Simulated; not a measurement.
# RbBr: stiffness from strained cells, part 3 of 3

Aim: the elastic tensor from the stress of slightly strained cells, and the moduli that follow. Runs: cell and atoms relaxed (PAW); elastic constants (PAW); reference run (PAW); unstrained (PAW); in-plane strain -0.02, out-of-plane length and atoms relaxed (PAW); film at in-plane strain -0.02 (PAW); in-plane strain -0.01, out-of-plane length and atoms relaxed (PAW); film at in-plane strain -0.01 (PAW); in-plane strain -0.005, out-of-plane length and atoms relaxed (PAW); film at in-plane strain -0.005 (PAW); in-plane strain +0.005, out-of-plane length and atoms relaxed (PAW); film at in-plane strain +0.005 (PAW); in-plane strain +0.01, out-of-plane length and atoms relaxed (PAW); film at in-plane strain +0.01 (PAW); in-plane strain +0.02, out-of-plane length and atoms relaxed (PAW); film at in-plane strain +0.02 (PAW).

DFT r²SCAN. Earlier steps stand in the parts before.

## (14) Film at in-plane strain +0.005, PAW

Input file input.yaml:

```yaml
crystal:
  lattice:
    - [4.1467076865, 0.0, 0.0]
    - [0.0, 4.1467076865, 0.0]
    - [0.0, 0.0, 4.11697083191]
  atoms:
    - { symbol: Rb, position: [0.0, 0.0, 0.0] }
    - { symbol: Br, position: [0.5, 0.5, 0.5] }
kpoints:
  mp_grid: { grid: [6, 6, 6] }
scf:
  occupations: { method: fixed }
  convergence: { dr2_threshold: 1.0e-10 }
hamiltonian:
  xc: r2scan
  pseudopotentials: { kind: paw }
output:
  forces: true
  stress: true
  eigenstates:
    kpoints:
      - [0.0, 0.0, 0.0]
      - [0.0, 0.5, 0.5]
      - [0.5, 0.0, 0.5]
      - [0.5, 0.5, 0.0]
      - [-0.5, -0.5, -0.5]
      - [0.0, -0.5, 0.0]
      - [0.0, 0.0, -0.5]
      - [-0.5, 0.0, 0.0]
  eigenvalues: true
```

On the command line:

```console
dft run input.yaml --threads 1 --pin off --max-ram 3072MiB --backend cpu --events-out ev --progress --plain --runs-dir out
```

The program printed (excerpt; [...] marks lines left out):

```text
[...]
Pseudopotentials: kind: paw
Pseudopotential: Rb, paw, valence charge 9, recommended cutoff 500 eV (meta_gga), Rb.paw
Pseudopotential: Br, paw, valence charge 7, recommended cutoff 500 eV (meta_gga), Br.paw
Functional definition: r2SCAN
[...]
Crystal: 2 atoms, lattice volume = 70.792 Å³
Basis set: ecut = 500 eV, 1807 PW (Γ), exchange–correlation on 128×128×128 points (64 copies of the dense FFT grid, shifted against one another)
[...]
  atom   2  Br     0.00000000     0.00000000     0.00000000
[...]
--- Stress (GPa, compression-positive) ---
       -0.180800       0.000000       0.000000
        0.000000      -0.180800       0.000000
        0.000000       0.000000       0.038776
  P = ⅓ Tr σ = -0.1076 GPa (-1.076 kbar)
--- Band table (eV; the first three rows and the last of 40) ---
  k-point 0: bands = ["-23.6397", "-10.7354", "-7.0621", "-7.0621", "-7.0569", "2.1289", "2.1289", "2.1661", "7.0937", "8.4050", "8.4358", "12.9505"]
[...]
```

It took 4.7 s on 1 thread of Intel Xeon Platinum 8488C (Sapphire Rapids), shared host; peak memory 0.52 GiB.

## (15) In-plane strain +0.01, out-of-plane length and atoms relaxed, PAW

Input file input.yaml:

```yaml
crystal:
  lattice:
    - [4.167338073, 0.0, 0.0]
    - [0.0, 4.167338073, 0.0]
    - [0.0, 0.0, 4.1013208362]
  atoms:
    - { symbol: Rb, position: [0.0, 0.0, 0.0] }
    - { symbol: Br, position: [0.5, 0.5, 0.5] }
kpoints:
  mp_grid: { grid: [6, 6, 6] }
scf:
  occupations: { method: fixed }
hamiltonian:
  xc: r2scan
  pseudopotentials: { kind: paw }
relax:
  f_tol: 0.002
  max_steps: 80
  cell: { fix: [a, b, gamma] }
output:
  forces: true
  stress: true
```

On the command line:

```console
dft run input.yaml --threads 1 --pin off --max-ram 3072MiB --backend cpu --events-out ev --progress --plain --runs-dir out
```

The program printed (excerpt; [...] marks lines left out):

```text
[...]
[... 4 set-up lines as earlier in the session ...]
[...]
Crystal: 2 atoms, lattice volume = 71.226 Å³
Basis set: ecut = 500 eV, 1823 PW (Γ), exchange–correlation on 128×128×120 points (64 copies of the dense FFT grid, shifted against one another)
[...]
  cell:  # Å, volume = 71.4497 Å³
    - [4.167338073, 9.771132539884807e-114, -3.001123357488422e-33]
    - [9.771132539884807e-114, 4.167338073, -1.2101303860840413e-33]
    - [-2.953580809250982e-33, -1.1909600037302347e-33, 4.1141791044067695]
  atoms:
    - { symbol: Rb, position: [-2.4596782308666857e-36, 1.8052684268061935e-37, 6.660119732867097e-47] }
    - { symbol: Br, position: [0.5, 0.5, 0.5] }
```

It took 12 s on 1 thread of Intel Xeon Platinum 8488C (Sapphire Rapids), shared host; peak memory 0.52 GiB.

Step by step:

| step | energy from step 1 (eV/cell) | largest force component (eV/Å) | pressure (GPa) | volume (Å³) |
| --- | --- | --- | --- | --- |
| 1 | 0.0000 | 0.0000 | -0.21 | 71.23 |
| 2 | 0.0000 | 0.0000 | -0.23 | 71.32 |
| 3 | 0.0000 | 0.0000 | -0.26 | 71.45 |
| 4 | -0.0001 | 0.0000 | -0.26 | 71.45 |

Step 1 is the start. Step 4 repeats the geometry before on a plane-wave basis chosen anew for that cell, so the energy can jump there without any move; the table keeps such jumps.

| input's cell | before | after | change |
| --- | --- | --- | --- |
| a (Å) | 4.167 | 4.167 | +0.0 % |
| b (Å) | 4.167 | 4.167 | +0.0 % |
| c (Å) | 4.101 | 4.114 | +0.3 % |
| volume (Å³/atom) | 35.61 | 35.72 | +0.3 % |

## (16) Film at in-plane strain +0.01, PAW

Input file input.yaml:

```yaml
crystal:
  lattice:
    - [4.167338073, 0.0, 0.0]
    - [0.0, 4.167338073, 0.0]
    - [0.0, 0.0, 4.11417910441]
  atoms:
    - { symbol: Rb, position: [0.0, 0.0, 0.0] }
    - { symbol: Br, position: [0.5, 0.5, 0.5] }
kpoints:
  mp_grid: { grid: [6, 6, 6] }
scf:
  occupations: { method: fixed }
  convergence: { dr2_threshold: 1.0e-10 }
hamiltonian:
  xc: r2scan
  pseudopotentials: { kind: paw }
output:
  forces: true
  stress: true
  eigenstates:
    kpoints:
      - [0.0, 0.0, 0.0]
      - [0.0, 0.5, 0.5]
      - [0.5, 0.0, 0.5]
      - [0.5, 0.5, 0.0]
      - [-0.5, -0.5, -0.5]
      - [0.0, -0.5, 0.0]
      - [0.0, 0.0, -0.5]
      - [-0.5, 0.0, 0.0]
  eigenvalues: true
```

On the command line:

```console
dft run input.yaml --threads 1 --pin off --max-ram 3072MiB --backend cpu --events-out ev --progress --plain --runs-dir out
```

The program printed (excerpt; [...] marks lines left out):

```text
[...]
[... 4 set-up lines as earlier in the session ...]
[...]
Crystal: 2 atoms, lattice volume = 71.450 Å³
Basis set: ecut = 500 eV, 1831 PW (Γ), exchange–correlation on 128×128×128 points (64 copies of the dense FFT grid, shifted against one another)
[...]
  atom   2  Br     0.00000000     0.00000000     0.00000000
[...]
--- Stress (GPa, compression-positive) ---
       -0.387426       0.000000       0.000000
        0.000000      -0.387426       0.000000
        0.000000       0.000000       0.000866
  P = ⅓ Tr σ = -0.2580 GPa (-2.580 kbar)
--- Band table (eV; the first three rows and the last of 40) ---
  k-point 0: bands = ["-23.7287", "-10.7945", "-7.1537", "-7.1537", "-7.1448", "2.0456", "2.0456", "2.1116", "6.9837", "8.3287", "8.3839", "12.8194"]
[...]
```

It took 4.9 s on 1 thread of Intel Xeon Platinum 8488C (Sapphire Rapids), shared host; peak memory 0.53 GiB.

## (17) In-plane strain +0.02, out-of-plane length and atoms relaxed, PAW

Input file input.yaml:

```yaml
crystal:
  lattice:
    - [4.208598846, 0.0, 0.0]
    - [0.0, 4.208598846, 0.0]
    - [0.0, 0.0, 4.0765643724]
  atoms:
    - { symbol: Rb, position: [0.0, 0.0, 0.0] }
    - { symbol: Br, position: [0.5, 0.5, 0.5] }
kpoints:
  mp_grid: { grid: [6, 6, 6] }
scf:
  occupations: { method: fixed }
hamiltonian:
  xc: r2scan
  pseudopotentials: { kind: paw }
relax:
  f_tol: 0.002
  max_steps: 80
  cell: { fix: [a, b, gamma] }
output:
  forces: true
  stress: true
```

On the command line:

```console
dft run input.yaml --threads 1 --pin off --max-ram 3072MiB --backend cpu --events-out ev --progress --plain --runs-dir out
```

The program printed (excerpt; [...] marks lines left out):

```text
[...]
[... 4 set-up lines as earlier in the session ...]
[...]
Crystal: 2 atoms, lattice volume = 72.205 Å³
Basis set: ecut = 500 eV, 1847 PW (Γ), exchange–correlation on 128×128×120 points (64 copies of the dense FFT grid, shifted against one another)
[...]
  cell:  # Å, volume = 72.6449 Å³
    - [4.208598846, 1.1399130883002761e-112, -6.1314818704776625e-33]
    - [1.1399130883002761e-112, 4.208598846, -4.379629907484045e-34]
    - [-5.939121654933265e-33, -4.242229753523761e-34, 4.101381559159347]
  atoms:
    - { symbol: Rb, position: [3.115957461765991e-35, -6.703386440374252e-38, 6.90403594280621e-47] }
    - { symbol: Br, position: [0.49999999999999994, 0.49999999999999994, 0.5] }
```

It took 12 s on 1 thread of Intel Xeon Platinum 8488C (Sapphire Rapids), shared host; peak memory 0.53 GiB.

Relaxation path:

| step | energy from step 1 (eV/cell) | largest force component (eV/Å) | pressure (GPa) | volume (Å³) |
| --- | --- | --- | --- | --- |
| 1 | 0.0000 | 0.0000 | -0.42 | 72.21 |
| 2 | -0.0002 | 0.0000 | -0.46 | 72.39 |
| 3 | -0.0002 | 0.0000 | -0.51 | 72.64 |
| 4 | -0.0003 | 0.0000 | -0.51 | 72.64 |

Step 1 is the start. Step 4 repeats the geometry before on a plane-wave basis chosen anew for that cell, so the energy can jump there without any move; the table keeps such jumps.

| input's cell | before | after | change |
| --- | --- | --- | --- |
| a (Å) | 4.209 | 4.209 | +0.0 % |
| b (Å) | 4.209 | 4.209 | +0.0 % |
| c (Å) | 4.077 | 4.101 | +0.6 % |
| volume (Å³/atom) | 36.10 | 36.32 | +0.6 % |

## (18) Film at in-plane strain +0.02, PAW

Input file input.yaml:

```yaml
crystal:
  lattice:
    - [4.208598846, 0.0, 0.0]
    - [0.0, 4.208598846, 0.0]
    - [0.0, 0.0, 4.10138155916]
  atoms:
    - { symbol: Rb, position: [0.0, 0.0, 0.0] }
    - { symbol: Br, position: [0.5, 0.5, 0.5] }
kpoints:
  mp_grid: { grid: [6, 6, 6] }
scf:
  occupations: { method: fixed }
  convergence: { dr2_threshold: 1.0e-10 }
hamiltonian:
  xc: r2scan
  pseudopotentials: { kind: paw }
output:
  forces: true
  stress: true
  eigenstates:
    kpoints:
      - [0.0, 0.0, 0.0]
      - [0.0, 0.5, 0.5]
      - [0.5, 0.0, 0.5]
      - [0.5, 0.5, 0.0]
      - [-0.5, -0.5, -0.5]
      - [0.0, -0.5, 0.0]
      - [0.0, 0.0, -0.5]
      - [-0.5, 0.0, 0.0]
  eigenvalues: true
```

On the command line:

```console
dft run input.yaml --threads 1 --pin off --max-ram 3072MiB --backend cpu --events-out ev --progress --plain --runs-dir out
```

The program printed (excerpt; [...] marks lines left out):

```text
[...]
[... 4 set-up lines as earlier in the session ...]
[...]
Crystal: 2 atoms, lattice volume = 72.645 Å³
Basis set: ecut = 500 eV, 1847 PW (Γ), exchange–correlation on 128×128×120 points (64 copies of the dense FFT grid, shifted against one another)
[...]
  atom   2  Br     0.00000000     0.00000000     0.00000000
[...]
--- Stress (GPa, compression-positive) ---
       -0.766299       0.000000       0.000000
        0.000000      -0.766299       0.000000
        0.000000       0.000000       0.002697
  P = ⅓ Tr σ = -0.5100 GPa (-5.100 kbar)
--- Band table (eV; the first three rows and the last of 40) ---
  k-point 0: bands = ["-23.8885", "-10.8980", "-7.3179", "-7.3179", "-7.3011", "1.8952", "1.8952", "2.0269", "6.7879", "8.1874", "8.2999", "12.5716"]
[...]
```

Run time: 5.1 s. Hardware: 1 thread of Intel Xeon Platinum 8488C (Sapphire Rapids), shared host; peak memory 0.51 GiB.

## (19) Side by side

```
                   run   C11  C12  C44     K     G     E  Poisson ratio
elastic constants, PAW  37.8  7.1  7.6  17.3  10.1  25.4          0.256
```

Constants and moduli in GPa; K, G and E are Hill averages.

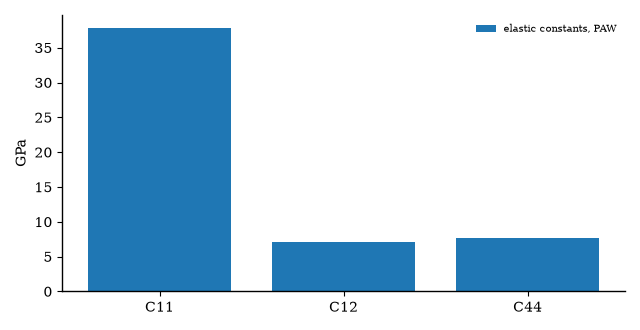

Elastic constants by run.

## (20) Outcome

The summary covers parts 1 to 3.

| quantity | value |
| --- | --- |
| C11 (PAW) | 38 GPa |
| C12 (PAW) | 7 GPa |
| C44 (PAW) | 8 GPa |
| bulk, shear and Young's modulus | 17, 10, 25 GPa |
| Debye temperature from sound speeds | 161 K |
| universal anisotropy index | 0.62 |

In words: All eigenvalues are positive, so the crystal is mechanically stable; by PAW K = 17 and G = 10 GPa, K/G = 1.71, on the brittle side of Pugh's rough line at 1.75, which was drawn for metals. Young's modulus runs from 20 to 36 GPa with direction. Cautions: frozen-core PAW files fitted under PBE, their cores solved anew for the functional of the run.
